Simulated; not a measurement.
# Single-point calculation, with input and output: TiAl

TiAl (P4/mmm, 2 atoms in the cell), computed with DFT, LDA, plane waves, PAW, no spin polarisation.

The structure derives from an entry of the Crystallography Open Database. Figures and captions count atoms from 1; the log counts them from 0 in places.

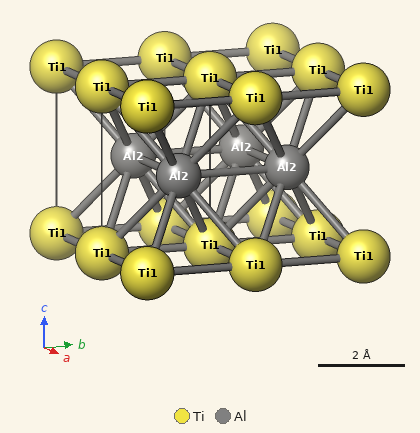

Figure 1. The structure (ball-and-stick view of the cell of the calculation, repeated 2 × 2 × 1, seen slightly off an axis; atoms are numbered from 1 in the order of the input).

### The input
```yaml
crystal:
  lattice:
    - [2.7462369034, 0.0, 0.0]
    - [0.0, 2.7462369034, 0.0]
    - [0.0, 0.0, 3.9736120857]
  atoms:
    - { symbol: Ti, position: [0.0, 0.0, 0.0] }
    - { symbol: Al, position: [0.5, 0.5, 0.5] }
basis:
  ecutwfc: 420
kpoints:
  mp_grid: { grid: [16, 16, 10] }
hamiltonian:
  xc: lda
scf:
  occupations: { method: fermi_dirac, width: 0.15 }
output:
  forces: true
  eigenvalues: true
  stress: true
accuracy: low
```

Hardware: 1 thread of Intel Xeon @ 2.50GHz (Skylake/Cascade Lake), 32 GiB of memory available, shared host.

Command:
```bash
dft run input.yaml --threads 1 --pin off --max-ram 3072MiB --backend cpu --events-out ev --progress --plain --runs-dir out
```

### Log
```
Engine: dft, x86_64-unknown-linux-gnu
Pseudopotentials: kind: paw
Pseudopotential: Ti, paw, valence charge 12, recommended cutoff 420 eV (normal), Ti.paw
Pseudopotential: Al, paw, valence charge 3, recommended cutoff 420 eV (normal), Al.paw
Functional definition: SPW92
  exchange = slater_x
  correlation = pw_c
Crystal: 2 atoms, lattice volume = 29.968 Å³
Basis set: ecut = 420 eV, 593 PW (Γ)
Bands: 12, of which v1, the nominal top of the filled ones, is band 8 counted from 1 (7 counted from 0)
Symmetry: 16 space group operations
Space group: P4/mmm (ITA 123), of the structure as read, at distance tolerance 3.1e-5 Å
k-points: 270 of 2560
Non-local potential: Ti, projectors of the file, l = 0: 3, l = 1: 2, l = 2: 3, l = 3: 1
Non-local potential: Al, projectors of the file, l = 0: 2, l = 1: 2, l = 2: 1
PAW form: soft (Blöchl's): semilocal exchange-correlation on the pseudo side does not see the compensation charge
PAW frozen core: Ti, regenerated for the run's functional, and the local potential with it (the file was generated under x = pbe(κ = 0.804, μ = 0.2195149727645171), c = pbe(β = 0.06672455060314922))
PAW frozen core: Al, regenerated for the run's functional, and the local potential with it (the file was generated under x = pbe(κ = 0.804, μ = 0.2195149727645171), c = pbe(β = 0.06672455060314922))
PAW one-centre angular grid: Ti, 590 points (default); XC on 64 Gauss nodes
PAW one-centre angular grid: Al, 110 points (default); XC on 64 Gauss nodes
Initial density: superposition of atomic densities (neutral atoms: chi_scale 0, normalization atom), corrected by the library's trained network
Initial wavefunctions: pseudopotential atomic-orbital guess
Functional: x = slater, c = lda
SCF iter   1: F=—  HF=-2964.086991 eV  |F-HF|=—  |Δ(HF+E_count)|=         —  Δρ=5.60e-3  dr2=1.41e-2  ethr=1.77e-3  ⟨swp⟩=5.0  Hψ=16173  notcnv=0
preconditioner: auto → none  [metal: Δε(μ)=0.008 eV  Ē_g=5.575 eV  σ=0.150 eV  W_gap=0.01  n_scr=6 (ndim 8)  ℏωp=17.9 eV  f_vac=0.000  D(μ)=1.67/eV (n_scr^D=16)  sad-step TF]
SCF iter   2: F=—  HF=-2964.085715 eV  |F-HF|=—  |Δ(HF+E_count)|=   1.28e-3  Δρ=4.02e-3  dr2=9.09e-3  ethr=9.40e-5  ⟨swp⟩=1.0  Hψ=5400  notcnv=0
SCF iter   3: F=—  HF=-2964.083943 eV  |F-HF|=—  |Δ(HF+E_count)|=   1.77e-3  Δρ=3.78e-4  dr2=2.06e-5  ethr=6.06e-5  ⟨swp⟩=1.7  Hψ=3617  notcnv=0
SCF iter   4: F=—  HF=-2964.083953 eV  |F-HF|=—  |Δ(HF+E_count)|=   9.72e-6  Δρ=8.92e-5  dr2=1.24e-6  ethr=1.37e-7  ⟨swp⟩=2.9  Hψ=5545  notcnv=0
iter 5 did not close the SCF: its close was put off for the readings that it lacked (scf_convergence_deferred on its scf_iter line)
SCF iter   5: F=-2964.083953 eV  HF=-2964.083953 eV  |F-HF|=3.74e-8  |Δ(HF+E_count)|=   2.45e-7  Δρ=1.25e-5  dr2=6.16e-8  ethr=8.24e-9  ⟨swp⟩=2.9  Hψ=5308  notcnv=0
SCF iter   6: F=-2964.083953 eV  HF=-2964.083953 eV  |F-HF|=7.24e-10  |Δ(HF+E_count)|=   1.10e-8  Δρ=2.14e-6  dr2=1.36e-9  ethr=4.11e-10  ⟨swp⟩=2.0  Hψ=11249  notcnv=0
the search or the solves at the SCF's close seem to have found levels that the self-consistency loop had missed (the run counts 1). By its estimate they hold under 1e-12 electrons; where the run keeps them, the occupations were computed again with them
SCF 1 converged in 6 iterations: F = -2964.083953 eV  dr2 = 1.36e-9
  greatest PAW one-centre occupation: 0.999 electrons in one spin orbital (limit 2), on the Ti atom at site 0 (counted from 0), in its partial waves of l = 0
SCF converged after 6 iterations
Free energy (F): -2964.083953 eV
Harris-Foulkes:  -2964.083953 eV  (|F-HF|=7.24e-10)
Internal energy: -2963.960034 eV  (E = F + TS)
E sigma→0 (E₀):  -2964.021994 eV
Entropy (-TS):   -0.123918 eV (-61.959 meV/atom)
Fermi energy:    11.794603 eV
--- Per-component energies (eV) ---
  E_band       = -149.279715
  E_kinetic    = 299.708834
  E_local      = -1044.158068  (includes V_loc(G=0)·N_el)
  E_nonlocal   = 24.194919
  E_hartree    = 450.531982
  E_xc         = -137.654635
  E_vxc        = -153.055875  (∫ρ·V_xc dr)
  E_paw        = -1443.362795  (= ΣΔE_a)
  E_vpaw       = -177.033305  (= ΣTr[D̂ρ^β])
  E_aug_tail   = 0.000102  (compensation charges beyond the density's cutoff)
  E_ewald      = -1113.602041
  E_core_change = 0.381667  (= ΣΔE_core)
  E_smearing   = -0.123918  (= −TS)
  E_closure    = 0.000000  (closes the sum)
  Σ components = -2964.083953   (vs F -2964.083953, Δ=0.00e0)
--- Forces (eV/Å), atoms counted from 1 ---
  atom   1  Ti    -0.00000000     0.00000000     0.00000000
  atom   2  Al     0.00000000    -0.00000000     0.00000000
  max |Σ_I F_I| component: 3.45e-31 eV/Å
--- Stress (GPa, compression-positive) ---
        3.016403       0.000000       0.000000
        0.000000       3.016403       0.000000
        0.000000       0.000000       2.987422
  P = ⅓ Tr σ = 3.0067 GPa (30.067 kbar)
--- Band table (eV; the first three rows and the last of 270) ---
  k-point 0: bands = ["-44.0823", "-20.7893", "-20.2936", "-20.2936", "2.4308", "9.7392", "10.8036", "11.5295", "14.1240", "14.1240", "15.3455", "18.5004"]
  k-point 1: bands = ["-44.0822", "-20.7918", "-20.2935", "-20.2935", "2.5296", "9.3688", "10.8204", "11.6859", "14.0839", "14.0839", "15.3470", "18.7945"]
  k-point 2: bands = ["-44.0819", "-20.7983", "-20.2933", "-20.2933", "2.8164", "8.5473", "10.8653", "11.9549", "13.9832", "13.9832", "15.3509", "19.5467"]
  k-point 269: bands = ["-43.9159", "-20.8325", "-20.8325", "-20.6504", "8.9769", "9.3479", "9.3479", "13.9484", "14.0894", "14.5873", "16.3416", "16.3416"]
```

### Summary

| quantity | value |
| --- | --- |
| outcome | converged |
| space group (tolerance 0.01 Å) | P4/mmm (123) |
| electrons treated | 15 |
| free energy | −2964.0840 eV |
| Fermi energy | 11.795 eV |
| gap on the k-point mesh | none (metallic) |
| pressure | 3.01 GPa |
| largest force (length of the vector) | under 0.001 eV/Å |
| wall time | 7 s |
| peak memory | 0.43 GiB |

### Notes

Settings chosen away from the usual ones: accuracy set to low. These settings are looser than, or depart from, a standard set-up, so the numbers are not reference values for this system. Results for this metal are sensitive to the k-point mesh. The input asks for low accuracy.
